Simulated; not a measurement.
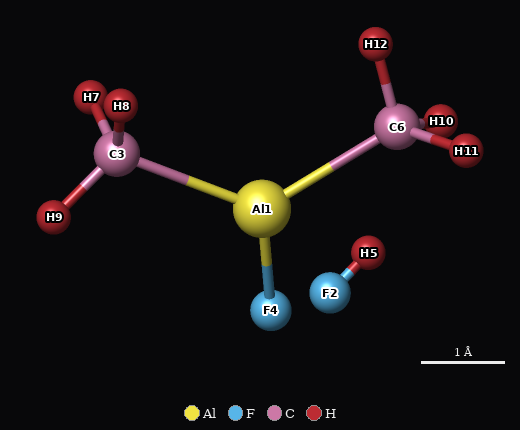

**Figure 1.** The structure as given in the input (ball-and-stick view, seen on its broad side; atoms are numbered from 1 in the order of the input). Sticks mark near contacts. Bond lengths as drawn: Al–C 1.95 Å, Al–F 1.67 Å, C–H 1.08 to 1.15 Å and F–H 0.68 Å.

## Geometry relaxation, with input and output: C₂H₇AlF₂ (part 1 of 2)

C₂H₇AlF₂, computed with RKS PBE0-D4/def2-TZVP.

The geometry is a transition state displaced along its imaginary mode. The reaction was set up to form Al1–C6 and F2–H5 and to break Al1–F2 and H5–C6 (atoms counted from 1 in the order of the input); sticks are drawn by distance alone. Figures and captions count atoms from 1; the log counts them from 0 in places.

The input:
```yaml
crystal:
  periodic: [false, false, false]
  atoms:
    - {symbol: Al, position_ang: [-0.667753, -0.037557, 0.143910]}
    - {symbol: F, position_ang: [-0.084155, -1.294753, -1.551544]}
    - {symbol: C, position_ang: [0.148413, -0.829403, 1.731357]}
    - {symbol: F, position_ang: [-2.330125, -0.076947, -0.028706]}
    - {symbol: H, position_ang: [0.159883, -0.677995, -1.722293]}
    - {symbol: C, position_ang: [0.307526, 1.191233, -1.019235]}
    - {symbol: H, position_ang: [0.038867, -0.094367, 2.532274]}
    - {symbol: H, position_ang: [1.225892, -1.000564, 1.589763]}
    - {symbol: H, position_ang: [-0.321212, -1.756699, 2.066288]}
    - {symbol: H, position_ang: [-0.352064, 2.083965, -1.115629]}
    - {symbol: H, position_ang: [0.649214, 1.003627, -2.099948]}
    - {symbol: H, position_ang: [1.225415, 1.489361, -0.526138]}
basis:
  gaussian: {orbitals: def2-TZVP}
hamiltonian: {xc: pbe0, dispersion: d4}
relax: {f_tol: 0.005, max_steps: 200}
```

Machine: 8 threads of Intel Xeon, 31 GiB of memory available, shared host.

Launched with:
```bash
dft run in.yaml --threads 8 --pin off --events-out ev --progress --plain --max-ram 19148MiB
```

Log:
```
Functional definition: PBE0
  name "PBE0"
  cite "Adamo & Barone, J. Chem. Phys. 110, 6158 (1999) doi:10.1063/1.478522"
  cite "Perdew, Burke & Ernzerhof, Phys. Rev. Lett. 77, 3865 (1996) doi:10.1103/PhysRevLett.77.3865"
  parent pbe
  parameter a = 0.25
  parameter kappa = 0.804
  parameter beta = 0.06672455060314922
  exchange = (1 - a)*pbe_x(kappa = kappa, mu = beta*pi^2/3) + a*exact_x
  correlation = pbe_c(beta = beta)
1259 factors; their error is unknown
mean field evaluation 1: about -14197.8062 eV, gradient 8.2e1 eV
mean field evaluation 2: about -14193.0213 eV, gradient 9.4e1 eV
mean field evaluation 4: about -14210.5956 eV, gradient 4.3e0 eV
mean field evaluation 8: about -14210.6270 eV, gradient 9.8e-2 eV
mean field evaluation 16: about -14210.6519 eV, gradient 2.2e-4 eV
mean field -14210.65189268 eV, -522.2318247301 hartree, gradient 8.3e-6 eV, S^2 0.000000; 0 other end points of the search recorded, 0 dependent functions left out
the calculation of the forces begins
reference -14210.65192552 eV, -522.2318259370 hartree; 25, 25 occupied and 178, 178 virtual orbitals, 1259 factors
relax step   1: F+E_penalty+E_count = -14210.81428109 eV  Δ(F+E_penalty+E_count) = +0.000e0 eV  max|allowed force component| = 3.375e1 eV/Å  Δτ_max = 0.0000 Å  (28 SCF iters, accepted)
these checks for a lower state are left out or cut short: starts, cluster_reference, orbital_swaps, neighbouring_geometries, increment
1259 factors; their error is unknown
mean field -14214.22540348 eV, -522.3631488297 hartree, gradient 1.3e-5 eV, S^2 0.000000; 0 other end points of the search recorded, 0 dependent functions left out
[... from here on the field's lines of each further geometry are left out, up to the last ...]
relax step   2: F+E_penalty+E_count = -14214.38737531 eV  Δ(F+E_penalty+E_count) = -3.573e0 eV  max|allowed force component| = 1.120e0 eV/Å  Δτ_max = 0.1943 Å  (35 SCF iters, accepted)
relax step   3: F+E_penalty+E_count = -14214.41353073 eV  Δ(F+E_penalty+E_count) = -2.616e-2 eV  max|allowed force component| = 8.008e-1 eV/Å  Δτ_max = 0.0338 Å  (31 SCF iters, accepted)
relax step   4: F+E_penalty+E_count = -14214.43314577 eV  Δ(F+E_penalty+E_count) = -1.962e-2 eV  max|allowed force component| = 3.596e-1 eV/Å  Δτ_max = 0.0776 Å  (30 SCF iters, accepted)
relax step   5: F+E_penalty+E_count = -14214.44091223 eV  Δ(F+E_penalty+E_count) = -7.766e-3 eV  max|allowed force component| = 2.452e-1 eV/Å  Δτ_max = 0.0441 Å  (31 SCF iters, accepted)
relax step   6: F+E_penalty+E_count = -14214.44277723 eV  Δ(F+E_penalty+E_count) = -1.865e-3 eV  max|allowed force component| = 1.694e-1 eV/Å  Δτ_max = 0.0179 Å  (31 SCF iters, accepted)
relax step   7: F+E_penalty+E_count = -14214.44502954 eV  Δ(F+E_penalty+E_count) = -2.252e-3 eV  max|allowed force component| = 1.013e-1 eV/Å  Δτ_max = 0.0338 Å  (31 SCF iters, accepted)
relax step   8: F+E_penalty+E_count = -14214.45052447 eV  Δ(F+E_penalty+E_count) = -5.495e-3 eV  max|allowed force component| = 2.859e-1 eV/Å  Δτ_max = 0.1763 Å  (30 SCF iters, accepted)
relax step   9: F+E_penalty+E_count = -14214.45293157 eV  Δ(F+E_penalty+E_count) = -2.407e-3 eV  max|allowed force component| = 2.401e-1 eV/Å  Δτ_max = 0.0441 Å  (31 SCF iters, accepted)
relax step  10: F+E_penalty+E_count = -14214.45920085 eV  Δ(F+E_penalty+E_count) = -6.269e-3 eV  max|allowed force component| = 2.832e-1 eV/Å  Δτ_max = 0.0638 Å  (30 SCF iters, accepted)
relax step  11: F+E_penalty+E_count = -14214.43953550 eV  Δ(F+E_penalty+E_count) = +1.967e-2 eV  max|allowed force component| = 1.310e0 eV/Å  Δτ_max = 0.1950 Å  (29 SCF iters, rejected (line search))
relax step  12: F+E_penalty+E_count = -14214.46648643 eV  Δ(F+E_penalty+E_count) = -7.286e-3 eV  max|allowed force component| = 4.979e-2 eV/Å  Δτ_max = 0.0975 Å  (29 SCF iters, accepted)
relax step  13: F+E_penalty+E_count = -14214.46681733 eV  Δ(F+E_penalty+E_count) = -3.309e-4 eV  max|allowed force component| = 4.386e-1 eV/Å  Δτ_max = 0.0987 Å  (29 SCF iters, accepted)
relax step  14: F+E_penalty+E_count = -14214.46527310 eV  Δ(F+E_penalty+E_count) = +1.544e-3 eV  max|allowed force component| = 3.206e-1 eV/Å  Δτ_max = 0.1500 Å  (29 SCF iters, rejected (line search))
relax step  15: F+E_penalty+E_count = -14214.47329943 eV  Δ(F+E_penalty+E_count) = -6.482e-3 eV  max|allowed force component| = 2.260e-1 eV/Å  Δτ_max = 0.0735 Å  (30 SCF iters, accepted)
relax step  16: F+E_penalty+E_count = -14214.47390550 eV  Δ(F+E_penalty+E_count) = -6.061e-4 eV  max|allowed force component| = 1.557e-1 eV/Å  Δτ_max = 0.0750 Å  (30 SCF iters, accepted)
relax step  17: F+E_penalty+E_count = -14214.47970797 eV  Δ(F+E_penalty+E_count) = -5.802e-3 eV  max|allowed force component| = 5.030e-2 eV/Å  Δτ_max = 0.1125 Å  (29 SCF iters, accepted)
relax step  18: F+E_penalty+E_count = -14214.48119938 eV  Δ(F+E_penalty+E_count) = -1.491e-3 eV  max|allowed force component| = 1.694e-1 eV/Å  Δτ_max = 0.0601 Å  (30 SCF iters, accepted)
relax step  19: F+E_penalty+E_count = -14214.48150577 eV  Δ(F+E_penalty+E_count) = -3.064e-4 eV  max|allowed force component| = 3.262e-1 eV/Å  Δτ_max = 0.0292 Å  (31 SCF iters, accepted)
relax step  20: F+E_penalty+E_count = -14214.46897819 eV  Δ(F+E_penalty+E_count) = +1.253e-2 eV  max|allowed force component| = 1.208e0 eV/Å  Δτ_max = 0.1261 Å  (29 SCF iters, rejected (line search))
relax step  21: F+E_penalty+E_count = -14214.48567555 eV  Δ(F+E_penalty+E_count) = -4.170e-3 eV  max|allowed force component| = 5.571e-2 eV/Å  Δτ_max = 0.0630 Å  (30 SCF iters, accepted)
relax step  22: F+E_penalty+E_count = -14214.48859021 eV  Δ(F+E_penalty+E_count) = -2.915e-3 eV  max|allowed force component| = 5.453e-1 eV/Å  Δτ_max = 0.1000 Å  (30 SCF iters, accepted)
relax step  23: F+E_penalty+E_count = -14214.50525244 eV  Δ(F+E_penalty+E_count) = -1.666e-2 eV  max|allowed force component| = 3.055e-1 eV/Å  Δτ_max = 0.1498 Å  (30 SCF iters, accepted)
relax step  24: F+E_penalty+E_count = -14214.53267427 eV  Δ(F+E_penalty+E_count) = -2.742e-2 eV  max|allowed force component| = 5.112e-1 eV/Å  Δτ_max = 0.1998 Å  (29 SCF iters, accepted)
relax step  25: F+E_penalty+E_count = -14214.51055024 eV  Δ(F+E_penalty+E_count) = +2.212e-2 eV  max|allowed force component| = 1.771e0 eV/Å  Δτ_max = 0.1953 Å  (30 SCF iters, rejected (line search))
relax step  26: F+E_penalty+E_count = -14214.55067579 eV  Δ(F+E_penalty+E_count) = -1.800e-2 eV  max|allowed force component| = 4.686e-1 eV/Å  Δτ_max = 0.0976 Å  (30 SCF iters, accepted)
relax step  27: F+E_penalty+E_count = -14214.57090147 eV  Δ(F+E_penalty+E_count) = -2.023e-2 eV  max|allowed force component| = 4.978e-1 eV/Å  Δτ_max = 0.0975 Å  (30 SCF iters, accepted)
relax step  28: F+E_penalty+E_count = -14214.60075556 eV  Δ(F+E_penalty+E_count) = -2.985e-2 eV  max|allowed force component| = 3.683e-1 eV/Å  Δτ_max = 0.1500 Å  (29 SCF iters, accepted)
relax step  29: F+E_penalty+E_count = -14214.61831625 eV  Δ(F+E_penalty+E_count) = -1.756e-2 eV  max|allowed force component| = 9.674e-1 eV/Å  Δτ_max = 0.1942 Å  (30 SCF iters, accepted)
relax step  30: F+E_penalty+E_count = -14214.63394802 eV  Δ(F+E_penalty+E_count) = -1.563e-2 eV  max|allowed force component| = 5.587e-1 eV/Å  Δτ_max = 0.0950 Å  (30 SCF iters, accepted)
relax step  31: F+E_penalty+E_count = -14214.64454237 eV  Δ(F+E_penalty+E_count) = -1.059e-2 eV  max|allowed force component| = 1.379e-1 eV/Å  Δτ_max = 0.0257 Å  (31 SCF iters, accepted)
relax step  32: F+E_penalty+E_count = -14214.64678788 eV  Δ(F+E_penalty+E_count) = -2.246e-3 eV  max|allowed force component| = 1.225e-1 eV/Å  Δτ_max = 0.0236 Å  (31 SCF iters, accepted)
relax step  33: F+E_penalty+E_count = -14214.64862330 eV  Δ(F+E_penalty+E_count) = -1.835e-3 eV  max|allowed force component| = 9.868e-2 eV/Å  Δτ_max = 0.0420 Å  (31 SCF iters, accepted)
relax step  34: F+E_penalty+E_count = -14214.64859493 eV  Δ(F+E_penalty+E_count) = +2.838e-5 eV  max|allowed force component| = 8.937e-2 eV/Å  Δτ_max = 0.0071 Å  (32 SCF iters, rejected (line search))
relax step  35: F+E_penalty+E_count = -14214.64876197 eV  Δ(F+E_penalty+E_count) = -1.387e-4 eV  max|allowed force component| = 9.404e-2 eV/Å  Δτ_max = 0.0035 Å  (33 SCF iters, accepted)
relax step  36: F+E_penalty+E_count = -14214.64905545 eV  Δ(F+E_penalty+E_count) = -2.935e-4 eV  max|allowed force component| = 1.187e-2 eV/Å  Δτ_max = 0.0231 Å  (31 SCF iters, accepted)
relax step  37: F+E_penalty+E_count = -14214.64912904 eV  Δ(F+E_penalty+E_count) = -7.359e-5 eV  max|allowed force component| = 2.668e-2 eV/Å  Δτ_max = 0.0168 Å  (31 SCF iters, accepted)
relax step  38: F+E_penalty+E_count = -14214.64917346 eV  Δ(F+E_penalty+E_count) = -4.443e-5 eV  max|allowed force component| = 2.354e-2 eV/Å  Δτ_max = 0.0082 Å  (31 SCF iters, accepted)
relax step  39: F+E_penalty+E_count = -14214.64919758 eV  Δ(F+E_penalty+E_count) = -2.412e-5 eV  max|allowed force component| = 7.438e-3 eV/Å  Δτ_max = 0.0042 Å  (32 SCF iters, accepted)
relax step  40: F+E_penalty+E_count = -14214.64921600 eV  Δ(F+E_penalty+E_count) = -1.842e-5 eV  max|allowed force component| = 5.883e-3 eV/Å  Δτ_max = 0.0072 Å  (32 SCF iters, accepted)
relax step  41: F+E_penalty+E_count = -14214.64922835 eV  Δ(F+E_penalty+E_count) = -1.235e-5 eV  max|allowed force component| = 7.287e-3 eV/Å  Δτ_max = 0.0070 Å  (32 SCF iters, accepted)
relax step  42: F+E_penalty+E_count = -14214.64924073 eV  Δ(F+E_penalty+E_count) = -1.238e-5 eV  max|allowed force component| = 5.196e-3 eV/Å  Δτ_max = 0.0085 Å  (32 SCF iters, accepted)
the calculation of the forces begins
reference -14214.49038197 eV, -522.3728866096 hartree; 25, 25 occupied and 178, 178 virtual orbitals, 1259 factors
relax step  43: F+E_penalty+E_count = -14214.64924627 eV  Δ(F+E_penalty+E_count) = -5.540e-6 eV  max|allowed force component| = 1.169e-3 eV/Å  Δτ_max = 0.0039 Å  (32 SCF iters, accepted)
1259 factors; their error is unknown
mean field evaluation 320: about -14214.4688 eV, gradient 4.9e-1 eV
```

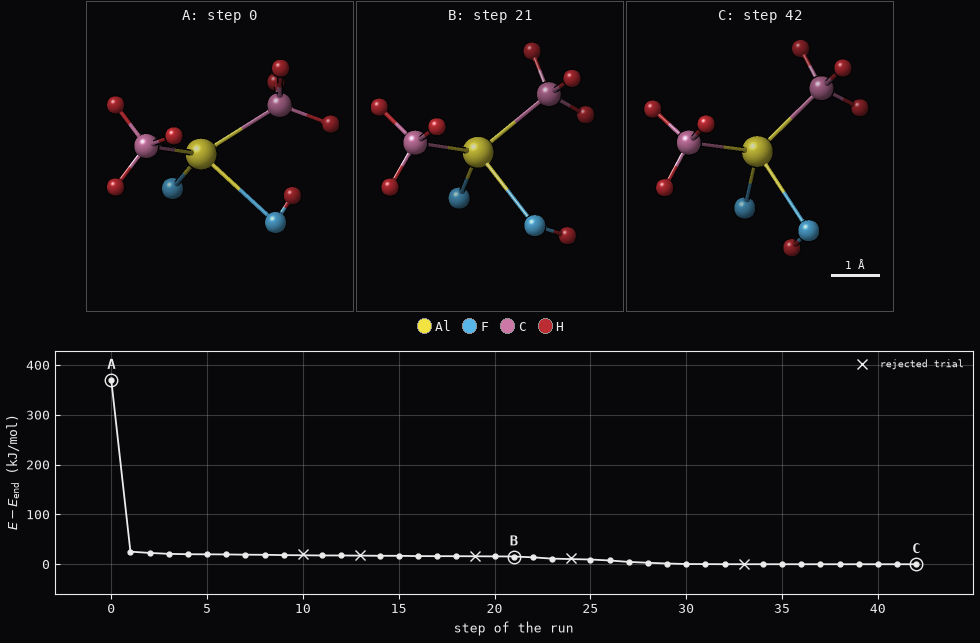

**Figure 2.** Frames of the relaxation (ball-and-stick view, seen at a tilt) above the curves, on which the letters mark them (the first geometry is step 0 here and step 1 in the log).

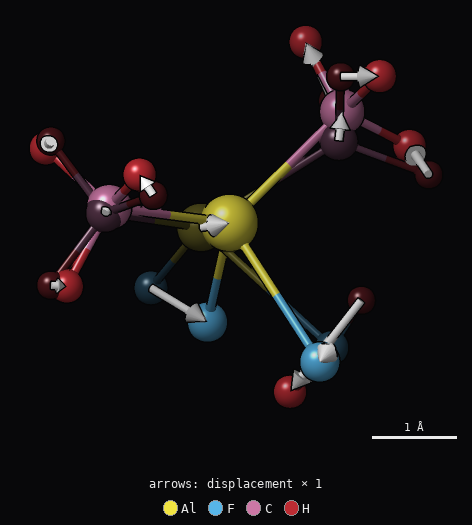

**Figure 3.** Start (faint) and end (solid) with the displacements as white arrows, at true length (ball-and-stick view, seen at a tilt). The two geometries are laid on each other by the best rigid fit. The energy falls by 370.0 kJ/mol in 42 geometry steps. Largest force component: 34 eV/Å at the start, 0.0012 eV/Å at the end. The line search rejected the trial steps at points 10, 13, 19, 24, 33 (counted from 0) and went back. H5 moves most after the best rigid fit: 1.43 Å. By element the largest moves are H 1.43 Å, F 0.87 Å, Al 0.40 Å, C 0.36 Å. Among the contacts that change: F2–H5 0.685 → 0.958 Å, Al1–F2 2.190 → 2.086 Å, C6–H11 1.149 → 1.093 Å, Al1–F4 1.672 → 1.721 Å. Among the angles that change: F2–Al1–C6 76.5° → 104.9°, F2–Al1–F4 99.9° → 75.5°, Al1–C6–H11 127.3° → 112.3°. (Atoms are counted from 1 in the order of the input.)

```
mean field -14214.49034957 eV, -522.3728854190 hartree, gradient 6.0e-5 eV, S^2 0.000000; 1 other end points of the search recorded, 0 dependent functions left out
the calculation of the forces begins
reference -14214.49038197 eV, -522.3728866096 hartree; 25, 25 occupied and 178, 178 virtual orbitals, 1259 factors
Total energy: -14214.64927867 eV, -522.3787259558 hartree
Atom 0 at    -0.321899    -0.054014    -0.081811 Å, force    -0.001027     0.000687    -0.000788 eV/Å
Atom 1 at     0.162132    -1.595876    -1.400205 Å, force     0.000474     0.000626     0.000031 eV/Å
Atom 2 at     0.122376    -0.745995     1.677108 Å, force     0.000522     0.000050     0.000471 eV/Å
Atom 3 at    -1.836692    -0.578804    -0.708198 Å, force     0.000271    -0.000020     0.000277 eV/Å
Atom 4 at    -0.790503    -1.599383    -1.504294 Å, force    -0.000405    -0.000796    -0.000416 eV/Å
Atom 5 at     0.394425     1.550776    -0.907563 Å, force    -0.000953    -0.000202     0.000617 eV/Å
Atom 6 at    -0.293892    -0.110763     2.465924 Å, force    -0.000170     0.000198     0.000287 eV/Å
Atom 7 at     1.204635    -0.776924     1.835608 Å, force     0.000772    -0.000100     0.000420 eV/Å
Atom 8 at    -0.267266    -1.755001     1.835891 Å, force    -0.000513    -0.000503    -0.000252 eV/Å
Atom 9 at     0.008478     2.450449    -0.416963 Å, force     0.000005     0.000533     0.000101 eV/Å
Atom 10 at     0.133091     1.623387    -1.966597 Å, force    -0.000146    -0.000109    -0.000880 eV/Å
Atom 11 at     1.485016     1.592050    -0.828801 Å, force     0.001169    -0.000364     0.000133 eV/Å
Dipole moment:     0.104549    -0.070521    -0.051560 e Å
```

Trajectory as extended XYZ (Å, eV, eV/Å), 18 of the 43 frames kept, from step=1 to step=43:
```
12
Properties=species:S:1:pos:R:3:forces:R:3 step=1 energy=-14210.81428
Al   -0.6678   -0.0376    0.1439   -0.3262  -0.4829   0.1534
F    -0.0842   -1.2948   -1.5515  -13.3415 -33.7497   9.3907
C     0.1484   -0.8294    1.7314    0.0551   0.1663  -0.2986
F    -2.3301   -0.0769   -0.0287    0.3737   0.0547   0.0502
H     0.1599   -0.6780   -1.7223   13.3505  32.9904  -9.7933
C     0.3075    1.1912   -1.0192   -0.0586   0.9297  -1.3674
H     0.0389   -0.0944    2.5323    0.0545  -0.0144   0.2109
H     1.2259   -1.0006    1.5898   -0.2385   0.0096   0.0404
H    -0.3212   -1.7567    2.0663    0.0015   0.0305  -0.0328
H    -0.3521    2.0840   -1.1156    0.5099  -0.2754   0.0673
H     0.6492    1.0036   -2.0999   -0.6213   0.0307   1.3263
H     1.2254    1.4894   -0.5261    0.2411   0.3106   0.2527
12
Properties=species:S:1:pos:R:3:forces:R:3 step=3 energy=-14214.41353
Al   -0.6475   -0.0766    0.1222   -0.0734  -0.2577  -0.0454
F    -0.1233   -1.4659   -1.4862    0.1511   0.8008  -0.0664
C     0.1451   -0.8151    1.7343    0.0021   0.0890  -0.0429
F    -2.3044   -0.0645   -0.0343    0.1443  -0.0046  -0.0142
H     0.1957   -0.6315   -1.8505   -0.2063  -0.6614   0.2436
C     0.3072    1.2337   -1.0109   -0.0033   0.1191  -0.2316
H     0.0505   -0.1021    2.5613   -0.0005  -0.0295  -0.0045
H     1.2135   -1.0127    1.6037   -0.0235  -0.0205   0.0058
H    -0.3390   -1.7409    2.0518   -0.0080  -0.0242   0.0007
H    -0.3305    2.1204   -1.1094    0.0369  -0.0330   0.0209
H     0.5965    1.0123   -2.0572   -0.0430   0.0160   0.1186
H     1.2361    1.5429   -0.5246    0.0238   0.0060   0.0153
```

Timing: the PBE0-D4/def2-TZVP run behind this (12 atoms in its input) needed 40 s of wall time on 8 threads of Intel Xeon Platinum 8559C. The machine was shared, and the program was a development build.
